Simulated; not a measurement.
# Vibrations at H_i in CaWO4 (I4_1/a)

Which modes are local to H_i in CaWO4 (I4_1/a), and how do they shift with mass?

Program: an electronic-structure code. Level of theory: plane-wave PAW DFT, PBEsol; finite-displacement force constants among the atoms nearest to a defect, the others at rest. Results are calculated unless marked as measured.

### 1. Set-up

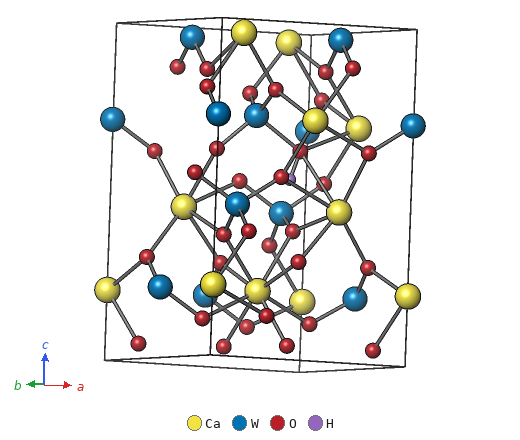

Start, viewed slightly off an axis; calcium yellow, tungsten blue, oxygen red, hydrogen purple. Some periodic images of atoms are drawn too.

The cell holds 49 atoms: 8 Ca, 8 W, 32 O and 1 H. Cell: a = 7.386 Å, b = 7.386 Å, c = 11.255 Å, α = 90.0°, β = 90.0°, γ = 90.0°. It derives from CaWO4 (space group I4_1/a). Nearest the centre at fractional (0.250, 0.250, 0.035): H49 at 1.17 Å, O21 at 1.81 Å, O37 at 2.00 Å, O17 at 2.13 Å, O33 at 2.15 Å, O42 at 2.27 Å, O46 at 2.35 Å, W16 at 2.65 Å. The cell carries charge +1.

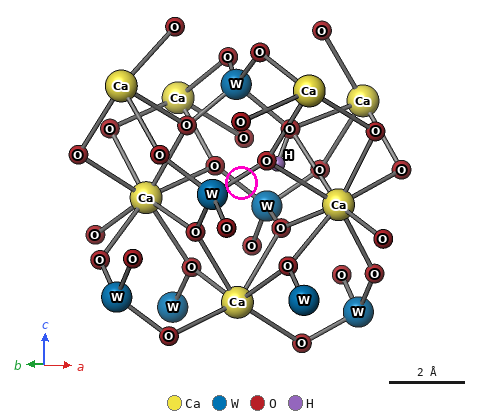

The atoms within 5 Å of the centre. A ring marks the centre wherever it is empty.

The cell's shortest repeat is 7.4 Å.

### 2. Vibrational modes, charge +1

Displacing only the atoms next to the defect is far cheaper than the whole cell and serves for modes that stay there; each atom costs up to six self-consistent solves.

The 8 atoms nearest to the defect's light atom are displaced in turn, the others stay at rest.

phon.qp1/input.yaml

```yaml
crystal:
  lattice:
    - [5.22304128, 5.22304128, 0.0]
    - [-5.22304128, 5.22304128, 0.0]
    - [0.0, 0.0, 11.25480053]
  atoms:
    - { symbol: Ca, position: [0.24755924046, 0.24366234152, 0.7497440566] }
    - { symbol: Ca, position: [0.24931039363, 0.75609474365, 0.24703045371] }
    - { symbol: Ca, position: [0.73855535358, 0.24815664766, 0.24874339355] }
    - { symbol: Ca, position: [0.75030369915, 0.74663854151, 0.74384544886] }
    - { symbol: Ca, position: [-0.00460564839, -0.00648342933, 0.50270181833] }
    - { symbol: Ca, position: [-0.005313885, 0.50245693166, -0.00488444128] }
    - { symbol: Ca, position: [0.50579793921, -0.02407480935, -0.01212595629] }
    - { symbol: Ca, position: [0.50191829295, 0.50160655093, 0.499524017] }
    - { symbol: W, position: [0.21778104008, 0.25742842515, 0.26983108832] }
    - { symbol: W, position: [0.25131602207, 0.74369147422, 0.74643518206] }
    - { symbol: W, position: [0.74969122034, 0.24616003469, 0.74452331877] }
    - { symbol: W, position: [0.74780338551, 0.75012163759, 0.24965434947] }
    - { symbol: W, position: [-0.00478378292, -0.00253326115, -0.00544484897] }
    - { symbol: W, position: [0.00493359988, 0.49920359428, 0.49797184518] }
    - { symbol: W, position: [0.49585040949, -0.00041814193, 0.49848197147] }
    - { symbol: W, position: [0.49506223905, 0.50319235417, -0.00686432116] }
    - { symbol: O, position: [0.03965712405, 0.19833545649, 0.90984267636] }
    - { symbol: O, position: [0.04360879428, 0.70025138318, 0.41511366276] }
    - { symbol: O, position: [0.53192360815, 0.19817998989, 0.40866825014] }
    - { symbol: O, position: [0.54549071097, 0.69806485247, 0.90309187278] }
    - { symbol: O, position: [0.4377570361, 0.28190705724, 0.93448497185] }
    - { symbol: O, position: [0.45640892527, 0.80225265349, 0.41036418205] }
    - { symbol: O, position: [0.98077950132, 0.30237826268, 0.39990838698] }
    - { symbol: O, position: [0.95003886643, 0.79644420382, 0.90949967864] }
    - { symbol: O, position: [0.1956826289, 0.04350422499, 0.34184401161] }
    - { symbol: O, position: [0.21631880254, 0.54585467191, 0.83727831422] }
    - { symbol: O, position: [0.70424909431, 0.04895794711, 0.83156195633] }
    - { symbol: O, position: [0.7069004887, 0.54930024842, 0.33608160735] }
    - { symbol: O, position: [0.2907102467, 0.46057185584, 0.34110690741] }
    - { symbol: O, position: [0.28939781556, 0.94309966227, 0.83278582202] }
    - { symbol: O, position: [0.78075400728, 0.44057857039, 0.83775490058] }
    - { symbol: O, position: [0.79363805943, 0.94950298582, 0.33555897383] }
    - { symbol: O, position: [0.04465694113, 0.30202685799, 0.16618573494] }
    - { symbol: O, position: [0.04976741822, 0.78406376392, 0.66174209696] }
    - { symbol: O, position: [0.54659676547, 0.29292792336, 0.66327838994] }
    - { symbol: O, position: [0.551395706, 0.79786078892, 0.16167726887] }
    - { symbol: O, position: [0.4203357016, 0.20574256622, 0.16976197771] }
    - { symbol: O, position: [0.44979575196, 0.70694256221, 0.65828162487] }
    - { symbol: O, position: [0.9503820667, 0.20739315781, 0.65779311607] }
    - { symbol: O, position: [0.94461758835, 0.70501626841, 0.16185058086] }
    - { symbol: O, position: [0.20023275937, 0.45775950479, 0.58711140187] }
    - { symbol: O, position: [0.19311461349, 0.956687984, 0.08147491017] }
    - { symbol: O, position: [0.68501014575, 0.45772789965, 0.08606713724] }
    - { symbol: O, position: [0.69659825216, 0.96044598432, 0.58473523056] }
    - { symbol: O, position: [0.29801951416, 0.04034006299, 0.58608104755] }
    - { symbol: O, position: [0.30375194576, 0.55448101068, 0.0831782495] }
    - { symbol: O, position: [0.79948267878, 0.0475953298, 0.08309864696] }
    - { symbol: O, position: [0.80321990103, 0.53265110833, 0.58310427195] }
    - { symbol: H, position: [0.38824865916, 0.23548369649, 0.08540377033] }
  host:
    repeats: [1, 1, 1]
    atoms:
      - { symbol: Ca, position: [0.25, 0.25, 0.75] }
      - { symbol: Ca, position: [0.25, 0.75, 0.25] }
      # ... 46 more atoms of the perfect host
total_charge: 1
basis:
  ecutwfc: 420
  xc_grid: 2
hamiltonian:
  xc: pbesol
kpoints:
  mp_grid: { grid: [1, 1, 1] }
scf:
  occupations: { method: fermi_dirac, width: 0.01 }
  max_iter: 60
output: {}
checkpoint:
  read: "../qp1.relax_smeared.run"
  write: "../phon.qp1.run"
  compress: false
  write_wavefunctions: false
  write_every: 100000
phonons:
  supercell: [1, 1, 1]
  displaced_sites: [6, 8, 15, 20, 36, 41, 45, 48]
```

Command:

```console
$ dft run input.yaml --threads 4 --pin off --max-ram 7536MiB --backend cpu --events-out ev --progress --plain --runs-dir out
```

Numbers of over 12 decimals in the logs are rounded to 6 here.

Log:

```text
[... repeated set-up lines and file paths are left out, and long positions are rounded to six places ...]
Engine: dft, x86_64-unknown-linux-gnu
Pseudopotentials: kind: paw
Pseudopotential: Ca, paw, valence charge 10, recommended cutoff 420 eV (normal), Ca.paw
Pseudopotential: W, paw, valence charge 14, recommended cutoff 420 eV (normal), W.paw
Pseudopotential: O, paw, valence charge 6, recommended cutoff 420 eV (normal), O.paw
Pseudopotential: H, paw, valence charge 1, recommended cutoff 420 eV (normal), H.paw
Functional definition: PBEsol
  exchange = pbesol_x
  correlation = pbesol_c
Crystal: 49 atoms, lattice volume = 614.066 Å³
Basis set: ecut = 420 eV, 12061 PW (Γ), exchange–correlation on 100×100×160 points (8 copies of the dense FFT grid, shifted against one another)
Bands: 241, of which v1, the nominal top of the filled ones, is band 192 counted from 1 (191 counted from 0)
Symmetry: 1 space group operations
k-points: 1
Non-local potential: Ca, projectors of the file, l = 0: 3, l = 1: 2, l = 2: 2
Non-local potential: W, projectors of the file, l = 0: 3, l = 1: 2, l = 2: 2, l = 3: 1
Non-local potential: O, projectors of the file, l = 0: 2, l = 1: 2, l = 2: 1
Non-local potential: H, projectors of the file, l = 0: 2, l = 1: 1
PAW form: soft (Blöchl's): semilocal exchange-correlation on the pseudo side does not see the compensation charge
PAW frozen core: Ca, regenerated for the run's functional, and the local potential with it (the file was generated under x = pbe(κ = 0.804, μ = 0.219515), c = pbe(β = 0.066725))
PAW frozen core: W, regenerated for the run's functional, and the local potential with it (the file was generated under x = pbe(κ = 0.804, μ = 0.219515), c = pbe(β = 0.066725))
PAW frozen core: O, regenerated for the run's functional, and the local potential with it (the file was generated under x = pbe(κ = 0.804, μ = 0.219515), c = pbe(β = 0.066725))
PAW one-centre angular grid: Ca, 110 points (default); XC on 64 Gauss nodes
PAW one-centre angular grid: W, 590 points (default); XC on 64 Gauss nodes
PAW one-centre angular grid: O, 110 points (default); XC on 64 Gauss nodes
PAW one-centre angular grid: H, 110 points (default); XC on 64 Gauss nodes
Initial density: read from a saved state, or passed on in memory by an earlier SCF of this step, an earlier step, the calling program or the single point that the run made first
Initial wavefunctions: those read from a saved state, or passed on in memory by an earlier step or the calling program
Functional: x = pbesol(κ = 0.804, μ = 0.123457), c = pbesol(β = 0.046)
iter 1 solved again at ethr=1.05e-11 eV; its pass at ethr=3.10e-3 eV (dr2=4.01e-8 eV) is discarded
SCF iter   1: F=—  HF=-114421.175859 eV  |F-HF|=—  |Δ(HF+E_count)|=         —  Δρ=2.74e-6  dr2=3.99e-8  ethr=1.05e-11  ⟨swp⟩=2.0  Hψ=673  notcnv=0
preconditioner: auto → Resta (q_TF=auto, 2.523 Å⁻¹)  ε∞=4.5  [insulator: Δε(μ)=3.329 eV  Ē_g=13.902 eV  σ=0.010 eV  W_gap=1.00  n_scr=152 (ndim 8)  ℏωp=26.1 eV  f_vac=0.036  D(μ)=0.00/eV (n_scr^D=0)  ε∞_Penn≈4.5]
SCF iter   2: F=—  HF=-114421.175859 eV  |F-HF|=—  |Δ(HF+E_count)|=   2.05e-9  Δρ=1.19e-6  dr2=9.87e-9  ethr=1.04e-11  ⟨swp⟩=3.0  Hψ=391  notcnv=0
SCF iter   3: F=—  HF=-114421.175859 eV  |F-HF|=—  |Δ(HF+E_count)|=  9.02e-10  Δρ=7.07e-7  dr2=3.97e-9  ethr=2.57e-12  ⟨swp⟩=2.0  Hψ=325  notcnv=0
SCF iter   4: F=—  HF=-114421.175859 eV  |F-HF|=—  |Δ(HF+E_count)|=   1.80e-9  Δρ=6.56e-7  dr2=2.54e-9  ethr=1.03e-12  ⟨swp⟩=2.0  Hψ=393  notcnv=0
SCF iter   5: F=—  HF=-114421.175859 eV  |F-HF|=—  |Δ(HF+E_count)|=  1.46e-10  Δρ=1.18e-7  dr2=8.55e-11  ethr=1.00e-12  ⟨swp⟩=2.0  Hψ=390  notcnv=0
SCF iter   6: F=-114421.175859 eV  HF=-114421.175859 eV  |F-HF|=1.46e-11  |Δ(HF+E_count)|=  4.37e-11  Δρ=4.79e-8  dr2=1.38e-11  ethr=1.00e-12  ⟨swp⟩=5.0  Hψ=764  notcnv=0
SCF 1 converged in 6 iterations: F = -114421.175859 eV  dr2 = 1.38e-11
[...]
SCF 9 converged in 6 iterations: F = -114421.175703 eV  dr2 = 3.52e-12
[...]
SCF 10 converged in 10 iterations: F = -114421.175668 eV  dr2 = 5.40e-12
[...]
SCF 11 converged in 6 iterations: F = -114421.175664 eV  dr2 = 3.86e-12
[...]
SCF 12 converged in 11 iterations: F = -114421.175700 eV  dr2 = 7.80e-13
[...]
SCF 13 converged in 6 iterations: F = -114421.175687 eV  dr2 = 3.20e-12
[...]
SCF 14 converged in 10 iterations: F = -114421.175782 eV  dr2 = 3.16e-12
[...]
SCF 45 converged in 6 iterations: F = -114421.175833 eV  dr2 = 2.33e-12
[...]
SCF 46 converged in 11 iterations: F = -114421.175837 eV  dr2 = 3.86e-13
[...]
SCF 47 converged in 6 iterations: F = -114421.175842 eV  dr2 = 2.43e-12
[...]
SCF 48 converged in 11 iterations: F = -114421.175835 eV  dr2 = 3.05e-12
[...]
SCF 49 converged in 6 iterations: F = -114421.175840 eV  dr2 = 1.92e-12
SCF converged after 6 iterations
Free energy (F): -114421.175859 eV
Harris-Foulkes:  -114421.175859 eV  (|F-HF|=1.46e-11)
Internal energy: -114421.175859 eV  (E = F + TS)
E sigma→0 (E₀):  -114421.175859 eV
Fermi energy:    9.164214 eV
--- Per-component energies (eV) ---
  E_band       = -3124.288229
  E_kinetic    = 11392.927400
  E_local      = -25258.419304  (includes V_loc(G=0)·N_el)
  E_nonlocal   = 2077.909226
  E_hartree    = 8788.266733
  E_xc         = -5527.416358
  E_vxc        = -6245.367735  (∫ρ·V_xc dr)
  E_paw        = -79051.396878  (= ΣΔE_a)
  E_vpaw       = -2667.947870  (= ΣTr[D̂ρ^β])
  E_aug_tail   = 0.076657  (compensation charges beyond the density's cutoff)
  E_ewald      = -26846.977240
  E_core_change = 3.853905  (= ΣΔE_core)
  E_smearing   = -0.000000  (= −TS)
  E_closure    = -0.000000  (closes the sum)
  E_deformation_potential = 17.190615  (in the stress; not in F)
  Σ components = -114421.175859   (vs F -114421.175859, Δ=0.00e0)
--- Forces (eV/Å), atoms counted from 1 ---
  atom   1  Ca    -0.00063038     0.00029580    -0.00011539
  atom   2  Ca    -0.00017204     0.00003084     0.00088526
  [... 6 atoms left out ...]
  atom   9  W     -0.00272722     0.00095981     0.00248164
  [... 3 atoms left out ...]
  atom  13  W      0.00061970    -0.00135559    -0.00396081
  [... 2 atoms left out ...]
  atom  16  W      0.00126676     0.00490165    -0.00395378
  atom  17  O      0.00004735    -0.00083334     0.00102804
  [... 3 atoms left out ...]
  atom  21  O     -0.00033566     0.00053896     0.00152838
  [... 11 atoms left out ...]
  atom  33  O      0.00201544     0.00056604     0.00124295
  [... 3 atoms left out ...]
  atom  37  O     -0.00100642    -0.00022905    -0.00655061
  [... 4 atoms left out ...]
  atom  42  O      0.00108326     0.00182659     0.00100260
  [... 3 atoms left out ...]
  atom  46  O     -0.00297041    -0.00199310     0.00184143
  [... 2 atoms left out ...]
  atom  49  H      0.00039799     0.00061633     0.00321105
  max |Σ_I F_I| component: 3.76e-7 eV/Å
--- Band table (eV) ---
  k-point 0: bands = ["-66.5948", "-66.1842", "-66.1229", "-66.0250", [... 233 left out ...] "15.1948", "15.2288", "15.2770", "15.3002"]
--- Phonons: 48 displaced members + reference (amplitude 0.0025 Å, Σ member SCF iterations 384) ---
  symmetry images taken by strict's conditions (phonons.symmetry_images: auto; settled by no image being taken that strict refuses)
  force constants formed among 8 of 49 sites (Ca 6, W 8, W 15, O 20, O 36, O 41, O 45, H 48); the other 41 at rest. The modes move the named sites alone.
  the frequencies, the zero-point energy and the sums are of the block with the acoustic sum rule laid on its rows. Row sums over every site: 3.4e-4 eV/Å² at the most
  transpose residual: 5.5e-4 eV/Å²
  largest component of a force at the reference: 6.6e-3 eV/Å on a named site, 4.2e-3 eV/Å on a site at rest
  frequencies among the named sites at Γ of the cell (cm⁻¹): 102.69 138.12 178.27 193.01 206.21 211.58 227.18 244.17 251.21 274.80 278.61 305.37 310.83 320.52 342.69 359.94 374.12 650.90 776.20 798.61 840.42 866.44 1033.82 3091.93
  unstable modes among the named sites: 0
  frequencies as built, with no sum rule (cm⁻¹): 102.69 138.12 178.27 193.00 206.21 211.58 227.18 244.17 251.21 274.80 278.61 305.37 310.83 320.52 342.69 359.94 374.12 650.91 776.20 798.61 840.43 866.44 1033.82 3091.92
  zero-point energy: 0.767315 eV/cell   skipped modes (ω ≤ 0): 0
  not written: the harmonic force-constant file, the file of eigenvectors (these modes' are written with the force constants), the density of states and the dispersion, which are of every site
```

Elapsed: 2.4 min, on 4 threads of Intel Xeon Platinum 8259CL at 2.50GHz (Skylake/Cascade Lake), shared host; peak memory 0.97 GiB.

Frequencies (cm⁻¹): 103, 138, 178, 193, 206, 212, 227, 244, 251, 275, 279, 305, 311, 321, 343, 360, 374, 651, 776, 799, 840, 866, 1034, 3092.

The highest modes, neighbours within 0.3 cm⁻¹ together, with the atoms that hold the largest share of the mass-weighted motion:

| mode (cm⁻¹) | modes | mostly on | share |
| --- | --- | --- | --- |
| 3092 | 1 | H49 | 0.94 |
| 1034 | 1 | H49 | 0.94 |
| 866 | 1 | H49 and 3 O | 0.96 |
| 840 | 1 | 3 O atoms | 0.59 |
| 799 | 1 | O42 | 0.77 |
| 776 | 1 | 3 O atoms | 0.87 |
| 651 | 1 | O37 | 0.89 |
| 374 | 1 | 4 O atoms | 0.86 |
| 360 | 1 | 4 O atoms | 0.77 |
| 343 | 1 | 3 O atoms | 0.65 |
| 321 | 1 | W9 | 0.47 |
| 311 | 1 | 2 W atoms | 0.64 |

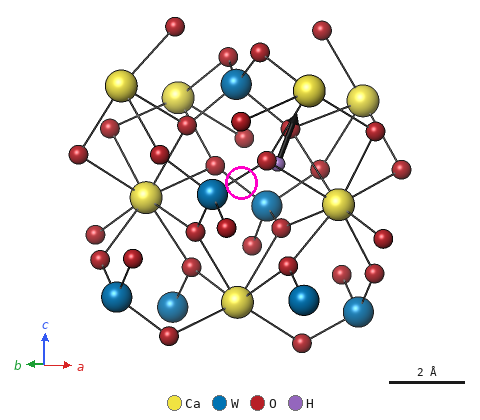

Displacements in the mode at 3092 cm⁻¹; arrows are exaggerated. A ring marks the centre wherever it is empty.

The same force constants with one atom's mass changed (harmonic; one of equivalent atoms and modes; a selection: the three modes with most weight on each atom were tried, and rows pass where the shift fits the atom's share). 0.113 u is the muon, whose zero-point motion makes the harmonic value poor.

| atom | mass (u) | new mass (u) | mode (cm⁻¹) | with the new mass (cm⁻¹) | old over new |
| --- | --- | --- | --- | --- | --- |
| H49 | 1.008 | 0.113 | 3092 | 8963 | 0.345 |
| H49 | 1.008 | 0.113 | 1034 | 3028 | 0.341 |
| H49 | 1.008 | 2.014 | 3092 | 2255 | 1.371 |
| H49 | 1.008 | 3.016 | 3092 | 1898 | 1.629 |
| O21 | 15.999 | 17.999 | 776 | 742 | 1.046 |
| O37 | 15.999 | 17.999 | 651 | 618 | 1.054 |
| O21 | 15.999 | 17.999 | 360 | 353 | 1.021 |
| O37 | 15.999 | 17.999 | 343 | 338 | 1.015 |
| O21 | 15.999 | 17.999 | 251 | 245 | 1.024 |
| O37 | 15.999 | 17.999 | 244 | 240 | 1.017 |

### 3. Summary of results

```json
{
 "atoms displaced": "8",
 "highest modes": "3092, 1034, 866, 840 cm⁻¹",
 "highest mode lies on": "H49, share 0.94"
}
```

What this shows: The highest mode among the displaced atoms lies at 3092 cm⁻¹, with a share of 0.94 on H49. More than 3 % above the host's highest zone-centre mode (906 cm⁻¹, from a linear-response run of the host's unit cell, which may be at another functional or a lower cutoff, so it is good to some per cent) lie 3092 cm⁻¹ (H49), 1034 cm⁻¹ (H49). A mode above the host's spectrum can't spread into the crystal, and holding atoms can only lower the highest mode, so that one is local unless the host has higher modes off the zone centre. In the relaxed cell the nearest neighbours of H49 are O37 at 1.00 Å, O21 at 1.77 Å and W16 at 2.37 Å. Deuterium moves the 3092 cm⁻¹ mode to 2255 cm⁻¹, a ratio of 1.371 against √2 = 1.414 for a hydrogen on a fixed wall. These values are harmonic: anharmonicity lowers a free stretch of hydrogen by some per cent, and for hydrogen in a short hydrogen bond or a bridge it is much larger. Limits: harmonic modes at zero temperature, the far atoms held, one cell of 49 atoms sampled at the zone centre, and PBEsol's own bond lengths, which move frequencies by a few per cent.

[Logs are printed without paths, hosts, clocks, repeated set-up lines and the standing remarks that a program may print on its own settings, such as how far it seeks lower states.]

[Hosts, paths, dates, database ids (printed as entryN), source tags and the programs' standing remarks are cut or masked in the printed files.]

[For some hosts the program warned that the k-mesh of the response run may be too coarse for force constants and the static dielectric constant; such warnings are not shown here.]
